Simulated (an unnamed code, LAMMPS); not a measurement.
# Relaxing amorphous 30In2O3-33ZnO-37SnO2 (mol %) (98 atoms)

Wanted: the relaxed structure of amorphous 30In2O3-33ZnO-37SnO2 (mol %) (98 atoms) and its electronic structure.

Main program and level: unnamed code; Kohn-Sham DFT, PBE, PAW (set soft_2), plane waves.

## (1) Starting point

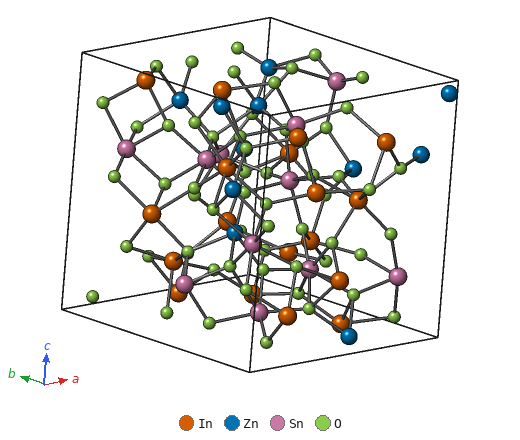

Start, viewed slightly off an axis; indium orange, zinc blue, tin pink, oxygen green. Bonds to atoms that aren't drawn are left out. Some periodic images of atoms are drawn too.

The cell holds 98 atoms: 18 In, 10 Zn, 11 Sn and 59 O. Cell: a = 10.943 Å, b = 10.943 Å, c = 10.943 Å, α = 90.0°, β = 90.0°, γ = 90.0°. 98 atoms (18 Sc, 10 Zn, 11 Sn, 59 O) placed at random at 4.81 g/cm³, melted at 5000 K for 10 ps at fixed volume with the Morse and Coulomb pair potential with partial charges (Pedone, Malavasi, Menziani, Cormack and Segre, J. Phys. Chem. B 110, 11780 (2006)). Quenched from 5000 K to 300 K at 100 K/ps and fixed volume, held 10 ps at zero pressure, then minimised at fixed cell. Then Sc was replaced by In and the cell scaled by 1.022 (the potential has no terms for the new elements, so the cell is a start for a DFT relaxation).

What the set-up can't give: The quench rate of 100 K/ps is orders of magnitude faster than experiment, which tends to freeze in extra defects. The starting topology of bonds comes from the classical model. Sampling is at Γ alone, for a cell whose shortest periodic width is 11 Å.

## (2) The classical run that made the cell

A classical potential supplies the starting structure, since it reaches far longer times than DFT.

This step: classical MD, Morse and Coulomb pair potential with partial charges (Pedone, Malavasi, Menziani, Cormack and Segre, J. Phys. Chem. B 110, 11780 (2006)) (LAMMPS 22 Jul 2025 - Update 4).

The input, in.lmp:

```
# melt-quench of Sc18Zn10Sn11O59
units metal
atom_style charge
boundary p p p
region box block 0 10.8633 0 10.8633 0 10.8633
create_box 4 box
mass 1 44.9559   # Sc
mass 2 65.3800   # Zn
mass 3 118.7100   # Sn
mass 4 15.9990   # O
create_atoms 1 random 18 363883 NULL overlap 1.5 maxtry 2000
create_atoms 2 random 10 363890 NULL overlap 1.5 maxtry 2000
create_atoms 3 random 11 363897 NULL overlap 1.5 maxtry 2000
create_atoms 4 random 59 363904 NULL overlap 1.5 maxtry 2000
pair_style hybrid/overlay pedone 5.5 coul/long 8.0
pair_coeff * * coul/long
pair_coeff 1 4 pedone 0.000333 3.144445 3.200000 2.6   # Sc-O
pair_coeff 2 4 pedone 0.001221 3.150679 2.851850 1   # Zn-O
pair_coeff 3 4 pedone 0.079400 2.156770 2.633076 3   # Sn-O
pair_coeff 4 4 pedone 0.042395 1.379316 3.618701 22   # O-O
set type 1 charge 1.8
set type 2 charge 1.2
set type 3 charge 2.4
set type 4 charge -1.2
kspace_style pppm 1.0e-4
neigh_modify delay 0 every 1 check yes
thermo_style custom step time temp pe press density
thermo_modify norm yes
timestep 0.002
thermo 100
min_style cg
minimize 1e-4 1e-4 200 2000
reset_timestep 0
velocity all create 5000 363884 mom yes dist gaussian
# [... 14 lines left out ...]
thermo 1666
fix md all npt temp 300 300 0.2 iso 0 0 2
run 5000 post no
unfix md
thermo 100
min_style cg
minimize 0 1e-3 2000 20000
write_dump all custom glass.dump id type xs ys zs modify sort id
```

The run is started by

```
> lmp -in in.lmp -log none -nocite
```

Numbers of over 12 decimals in the logs are rounded to 6 here.

Log:

```text
LAMMPS (22 Jul 2025 - Update 4)
Created orthogonal box = (0 0 0) to (10.8633 10.8633 10.8633)
Created 18 atoms
Created 10 atoms
Created 11 atoms
Created 59 atoms
PPPM initialization ...
  G vector (1/distance) = 0.38274192
  grid = 12 12 12
  estimated relative force accuracy = 5.2862582e-05
   Step          Time           Temp          PotEng         Press         Density
         0   0              0             -2.702352       1070684        4.809061
        63   0.126          0             -11.753855      4655.6477      4.809061
Minimization stats:
  Stopping criterion = energy tolerance
[... 37 lines left out ...]
     33320   66.64          261.40697     -11.873678     -4068.7097      4.9632232
     34500   69             312.15231     -11.878114      11510.216      5.0226658
   Step          Time           Temp          PotEng         Press         Density
     34500   69             312.15231     -11.878107      11516.191      5.0226658
     34525   69.05          312.15231     -11.914631      4622.8676      5.0226658
Minimization stats:
  Stopping criterion = linesearch alpha is zero
  Energy initial, next-to-last, final =
     -11.8781071652336  -11.9146313917512  -11.9146313917512
  Force two-norm initial, final = 10.633196 0.070018267
  Iterations, force evaluations = 25 77
```

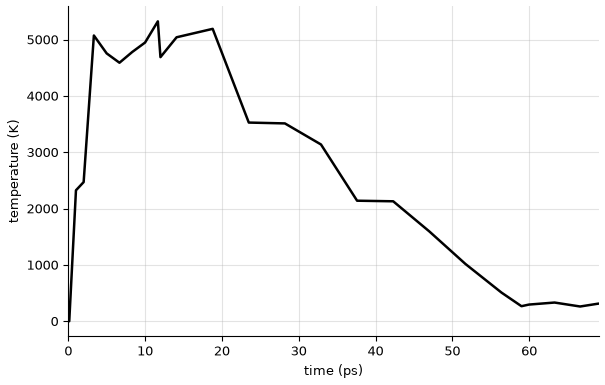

Temperature, plotted against time.

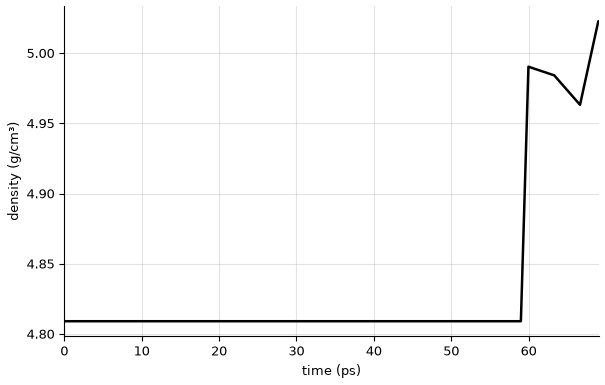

Density against time.

## (3) Single point at the start

A single point comes first, to see the forces before anything moves.

The input, input.yaml:

```yaml
crystal:
  lattice:
    - [10.94262, 0.0, 0.0]
    - [0.0, 10.94262, 0.0]
    - [0.0, 0.0, 10.94262]
  atoms:
    - { symbol: In, position: [0.18682, 0.00596, 0.19248] }
    - { symbol: In, position: [0.2492, 0.08664, 0.85961] }
    - { symbol: In, position: [0.70592, 0.18632, 0.52836] }
    - { symbol: In, position: [0.77623, 0.29328, 0.01212] }
    - { symbol: In, position: [0.81005, 0.51737, 0.27543] }
    - { symbol: In, position: [0.42542, 0.13791, 0.60699] }
    - { symbol: In, position: [0.46478, 0.018, 0.28883] }
    - { symbol: In, position: [0.61825, 0.60811, 0.07042] }
    - { symbol: In, position: [0.10749, 0.67519, 0.43656] }
    - { symbol: In, position: [0.15845, 0.81036, 0.91682] }
    - { symbol: In, position: [0.46119, 0.84488, 0.03973] }
    - { symbol: In, position: [0.28825, 0.71759, 0.21791] }
    - { symbol: In, position: [0.85293, 0.70446, 0.56374] }
    - { symbol: In, position: [0.70217, 0.85224, 0.28309] }
    - { symbol: In, position: [0.27358, 0.52118, 0.93326] }
    - { symbol: In, position: [0.1827, 0.37766, 0.67901] }
    - { symbol: In, position: [0.69294, 0.05295, 0.78838] }
    - { symbol: In, position: [0.97244, 0.78151, 0.14367] }
    - { symbol: Zn, position: [0.90572, 0.98993, 0.50519] }
    - { symbol: Zn, position: [0.60226, 0.07822, 0.03906] }
    - { symbol: Zn, position: [0.93335, 0.44358, 0.55684] }
    - { symbol: Zn, position: [0.05508, 0.30698, 0.95201] }
    - { symbol: Zn, position: [0.62258, 0.66203, 0.79145] }
    - { symbol: Zn, position: [0.43334, 0.88885, 0.78226] }
    - { symbol: Zn, position: [0.99967, 0.16165, 0.67216] }
    - { symbol: Zn, position: [0.98607, 0.02793, 0.94439] }
    - { symbol: Zn, position: [0.32259, 0.44377, 0.39059] }
    - { symbol: Zn, position: [0.814, 0.80767, 0.87735] }
    - { symbol: Sn, position: [0.50333, 0.34477, 0.80958] }
    - { symbol: Sn, position: [0.16699, 0.89048, 0.6291] }
    - { symbol: Sn, position: [0.3346, 0.63154, 0.62813] }
    - { symbol: Sn, position: [0.58945, 0.29849, 0.2475] }
    - { symbol: Sn, position: [0.15466, 0.18515, 0.43311] }
    - { symbol: Sn, position: [0.32688, 0.28938, 0.11771] }
    - { symbol: Sn, position: [0.61348, 0.83138, 0.56146] }
    - { symbol: Sn, position: [0.93264, 0.56453, 0.86733] }
    - { symbol: Sn, position: [0.61646, 0.464, 0.54942] }
    - { symbol: Sn, position: [0.88653, 0.12265, 0.22251] }
    - { symbol: Sn, position: [0.08053, 0.45036, 0.22191] }
    - { symbol: O, position: [0.78138, 0.85748, 0.46409] }
    - { symbol: O, position: [0.2277, 0.74073, 0.74851] }
    - { symbol: O, position: [0.0181, 0.79903, 0.56383] }
    - { symbol: O, position: [0.58467, 0.01584, 0.62826] }
    - { symbol: O, position: [0.67431, 0.64175, 0.52745] }
    - { symbol: O, position: [0.67119, 0.42471, 0.11254] }
    - { symbol: O, position: [0.9037, 0.5726, 0.68893] }
    - { symbol: O, position: [0.08524, 0.04531, 0.54609] }
    - { symbol: O, position: [0.28466, 0.25693, 0.5536] }
    - { symbol: O, position: [0.12, 0.22619, 0.80016] }
    - { symbol: O, position: [0.66224, 0.4227, 0.36454] }
    - { symbol: O, position: [0.23111, 0.67528, 0.03487] }
    - { symbol: O, position: [0.20467, 0.56629, 0.30292] }
    - { symbol: O, position: [0.26252, 0.76878, 0.50935] }
    - { symbol: O, position: [0.73491, 0.80006, 0.71077] }
    - { symbol: O, position: [0.86077, 0.93143, 0.20464] }
    - { symbol: O, position: [0.17698, 0.3991, 0.06965] }
    - { symbol: O, position: [0.23106, 0.14686, 0.04946] }
    - { symbol: O, position: [0.8263, 0.11903, 0.39722] }
    - { symbol: O, position: [0.56376, 0.16861, 0.38553] }
    - { symbol: O, position: [0.59952, 0.48892, 0.74282] }
    - { symbol: O, position: [0.31943, 0.9162, 0.92345] }
    - { symbol: O, position: [0.93338, 0.57918, 0.42145] }
    - { symbol: O, position: [0.04521, 0.29943, 0.55434] }
    - { symbol: O, position: [0.89849, 0.40035, 0.928] }
    - { symbol: O, position: [0.81844, 0.98254, 0.91003] }
    - { symbol: O, position: [0.55201, 0.28282, 0.62275] }
    - { symbol: O, position: [0.94257, 0.1787, 0.04448] }
    - { symbol: O, position: [0.34216, 0.89965, 0.18516] }
    - { symbol: O, position: [0.07996, 0.92083, 0.05836] }
    - { symbol: O, position: [0.18469, 0.32312, 0.30926] }
    - { symbol: O, position: [0.7195, 0.18501, 0.15907] }
    - { symbol: O, position: [0.4812, 0.75068, 0.66727] }
    - { symbol: O, position: [0.47242, 0.17177, 0.14225] }
    - { symbol: O, position: [0.41333, 0.38745, 0.97643] }
    - { symbol: O, position: [0.05623, 0.10596, 0.28774] }
    - { symbol: O, position: [0.43824, 0.52065, 0.51368] }
    - { symbol: O, position: [0.42189, 0.37856, 0.24956] }
    - { symbol: O, position: [0.09771, 0.96486, 0.79996] }
    [... 14 atom lines left out ...]
    - { symbol: O, position: [0.6469, 0.22612, 0.88627] }
    - { symbol: O, position: [0.39234, 0.19734, 0.79786] }
    - { symbol: O, position: [0.1802, 0.5356, 0.56189] }
    - { symbol: O, position: [0.5595, 0.96449, 0.89611] }
    - { symbol: O, position: [0.97357, 0.58591, 0.15698] }
    - { symbol: O, position: [0.73844, 0.68152, 0.20806] }
kpoints:
  mp_grid: { grid: [1, 1, 1] }
hamiltonian:
  xc: pbe
scf:
  occupations: { method: gaussian, width: 0.05 }
output:
  forces: true
```

The run is started by

```
> dft run input.yaml --threads 4 --pin off --max-ram 8192MiB --backend cpu --events-out ev --progress --plain --runs-dir out
```

Log:

```text
Engine: dft, aarch64-unknown-linux-gnu
Pseudopotentials: kind: paw
Pseudopotential: In, paw, valence charge 13, recommended cutoff 420 eV (normal), In.paw
Pseudopotential: Zn, paw, valence charge 12, recommended cutoff 420 eV (normal), Zn.paw
Pseudopotential: Sn, paw, valence charge 14, recommended cutoff 420 eV (normal), Sn.paw
Pseudopotential: O, paw, valence charge 6, recommended cutoff 420 eV (normal), O.paw
[... 5 lines on functional and potentials left out ...]
Crystal: 98 atoms, lattice volume = 1310.280 Å³
Basis set: ecut = 420 eV, 25677 PW (Γ), exchange–correlation on 150×150×150 points (8 copies of the dense FFT grid, shifted against one another)
Bands: 529, of which v1, the nominal top of the filled ones, is band 431 counted from 1 (430 counted from 0)
Symmetry: 1 space group operations
Space group: P1 (ITA 1), of the structure as read, at distance tolerance 1.1e-4 Å
k-points: 1
[... 9 lines on functional and potentials left out ...]
Initial density: superposition of atomic densities (neutral atoms: chi_scale 0, normalization atom), corrected by the library's trained network
Initial wavefunctions: pseudopotential atomic-orbital guess
Functional: x = pbe(κ = 0.804, μ = 0.219515), c = pbe(β = 0.066725)
SCF iter   1: F=—  HF=-233686.209726 eV  |F-HF|=—  |Δ(HF+E_count)|=         —  Δρ=2.57e-3  dr2=7.54e-2  ethr=1.77e-3  ⟨swp⟩=6.0  Hψ=2194  notcnv=0  defer=3
preconditioner: auto → Resta (q_TF=auto, 2.544 Å⁻¹)  ε∞=4.5  [insulator: Δε(μ)=0.286 eV  Ē_g=16.000 eV  σ=0.050 eV  W_gap=1.00  n_scr=364 (ndim 8)  ℏωp=30.1 eV  f_vac=0.071  D(μ)=0.01/eV (n_scr^D=0)  ε∞_Penn≈4.5]
SCF iter   2: F=—  HF=-233686.214247 eV  |F-HF|=—  |Δ(HF+E_count)|=   4.52e-3  Δρ=1.41e-3  dr2=1.67e-2  ethr=8.75e-6  ⟨swp⟩=2.0  Hψ=1029  notcnv=0  defer=62
SCF iter   3: F=—  HF=-233686.215775 eV  |F-HF|=—  |Δ(HF+E_count)|=   1.53e-3  Δρ=6.90e-4  dr2=7.36e-3  ethr=1.93e-6  ⟨swp⟩=2.0  Hψ=760  notcnv=0  defer=33
automatic band count: iteration 3 solves 500 bands in place of 529: the levels show a gap, and the empty bands left out lie too high to hold charge; the band table lists the bands solved (type scf.n_extra_bands for more)
SCF iter   4: F=—  HF=-233686.216514 eV  |F-HF|=—  |Δ(HF+E_count)|=   7.38e-4  Δρ=4.72e-4  dr2=3.30e-3  ethr=8.54e-7  ⟨swp⟩=3.0  Hψ=761  notcnv=0  defer=33
SCF iter   5: F=—  HF=-233686.216215 eV  |F-HF|=—  |Δ(HF+E_count)|=   2.99e-4  Δρ=1.45e-4  dr2=2.87e-4  ethr=3.82e-7  ⟨swp⟩=3.0  Hψ=760  notcnv=0  defer=33
SCF iter   6: F=—  HF=-233686.216326 eV  |F-HF|=—  |Δ(HF+E_count)|=   1.11e-4  Δρ=7.81e-5  dr2=7.59e-5  ethr=3.32e-8  ⟨swp⟩=2.0  Hψ=774  notcnv=0  defer=33
SCF iter   7: F=—  HF=-233686.214248 eV  |F-HF|=—  |Δ(HF+E_count)|=   2.08e-3  Δρ=2.41e-5  dr2=8.24e-6  ethr=8.80e-9  ⟨swp⟩=2.0  Hψ=845  notcnv=0  defer=33
SCF iter   8: F=—  HF=-233686.214254 eV  |F-HF|=—  |Δ(HF+E_count)|=   5.70e-6  Δρ=1.33e-5  dr2=2.43e-6  ethr=9.56e-10  ⟨swp⟩=2.0  Hψ=870  notcnv=0  defer=33
SCF iter   9: F=—  HF=-233686.214255 eV  |F-HF|=—  |Δ(HF+E_count)|=   1.03e-6  Δρ=5.46e-6  dr2=4.12e-7  ethr=2.82e-10  ⟨swp⟩=2.0  Hψ=796  notcnv=0  defer=33
SCF iter  10: F=-233686.214255 eV  HF=-233686.214255 eV  |F-HF|=3.11e-8  |Δ(HF+E_count)|=   2.49e-7  Δρ=2.53e-6  dr2=9.20e-8  ethr=1.16e-11  ⟨swp⟩=4.0  Hψ=1593  notcnv=0
SCF 1 converged in 10 iterations: F = -233686.214255 eV  dr2 = 9.20e-8
  greatest PAW one-centre occupation: 0.996 electrons in one spin orbital (limit 2), on the Sn atom at site 33 (counted from 0), in its partial waves of l = 2
SCF converged after 10 iterations
Free energy (F): -233686.214255 eV
Harris-Foulkes:  -233686.214255 eV  (|F-HF|=3.11e-8)
Internal energy: -233686.213931 eV  (E = F + TS)
E sigma→0 (E₀):  -233686.214093 eV
Entropy (-TS):   -0.000324 eV (-0.003 meV/atom)
Fermi energy:    8.214219 eV
--- Per-component energies (eV) ---
  E_band       = -1173.058247
  E_kinetic    = 18104.915104
  E_local      = -69256.347890  (includes V_loc(G=0)·N_el)
  E_nonlocal   = 15397.318064
  E_hartree    = 29636.982506
  E_xc         = -13723.350669
  E_vxc        = -8825.797843  (∫ρ·V_xc dr)
  E_paw        = -148165.333868  (= ΣΔE_a)
  E_vpaw       = -15867.238721  (= ΣTr[D̂ρ^β])
  E_aug_tail   = 0.139468  (compensation charges beyond the density's cutoff)
  E_ewald      = -65680.536645
  E_smearing   = -0.000324  (= −TS)
  E_closure    = 0.000000  (closes the sum)
  Σ components = -233686.214255   (vs F -233686.214255, Δ=0.00e0)
--- Forces (eV/Å), atoms counted from 1 ---
  atom   1  In    -0.00898442     0.33025838     0.33953494
  atom   2  In     0.37342811     0.39664592    -0.07741216
  atom   3  In     0.04420218     0.26061111    -0.51479608
  atom   4  In     0.15956270     0.87101584    -0.51038857
  atom   5  In     0.29598789    -0.19725348    -0.03040044
  atom   6  In    -0.48287345     0.15992573    -0.32662695
  atom   7  In    -0.05083606     0.79920136     0.74797666
  atom   8  In    -0.52348071    -0.16707745    -0.09707170
  atom   9  In    -0.23328382     0.00515446     0.15295248
  atom  10  In     0.64803317    -0.85460035    -0.51241415
  atom  11  In     0.30296897    -0.70631716    -0.26538524
  atom  12  In     0.01101601    -0.55510306    -0.24762218
  atom  13  In     0.00363624    -0.33776633     0.59106563
  atom  14  In     0.14840305    -0.28875722     0.09653539
[...]
atom  97  O     -0.44862926     0.12615746    -0.29586655
  atom  98  O      0.27221935     0.17997810    -0.17259970
  max |Σ_I F_I| component: 4.12e-5 eV/Å
```

Elapsed: 19 s, on 4 threads of Arm Neoverse V2, shared host; peak memory 2.1 GiB; 73 s of CPU time.

The run gave:

| Item | Value |
| --- | --- |
| free energy | -233686.2143 eV |
| free energy per atom | -2384.5532 eV/atom |
| SCF cycles | 10 |
| r.m.s. force component | 0.34 eV/Å |
| longest force | 1.189 eV/Å |
| Fermi energy | 8.214 eV |

The r.m.s. force component of 0.34 eV/Å sets the starting point.

Neighbours are counted within 2.73 Å (O-In), 2.48 Å (O-Sn), 2.50 Å (O-Zn).

Length of the force by element and coordination:

```tsv
element	coordination	atoms	mean length of the force (eV/Å)	spread	least	most
In	all	18	0.633	0.276	0.257	1.19
In	5	8	0.633	0.243	0.257	1.02
In	6	10	0.632	0.300	0.279	1.19
O	all	59	0.527	0.211	0.128	1.03
O	2	1	0.292	0	0.292	0.292
O	3	29	0.525	0.224	0.128	0.903
O	4	29	0.538	0.195	0.262	1.03
Sn	all	11	0.568	0.252	0.228	1.04
Sn	5	4	0.503	0.145	0.284	0.661
Sn	6	7	0.605	0.290	0.228	1.04
Zn	all	10	0.426	0.173	0.178	0.822
Zn	4	7	0.478	0.169	0.326	0.822
Zn	5	3	0.304	0.112	0.178	0.449
```

(Part 1 of 3 ends here.)

[Logs are printed without paths, hosts, clocks, repeated set-up lines and the standing remarks that a program may print on its own settings, such as how far it seeks lower states.]

[Hosts, paths, dates, database ids (printed as entryN), source tags and the programs' standing remarks are cut or masked in the printed files.]
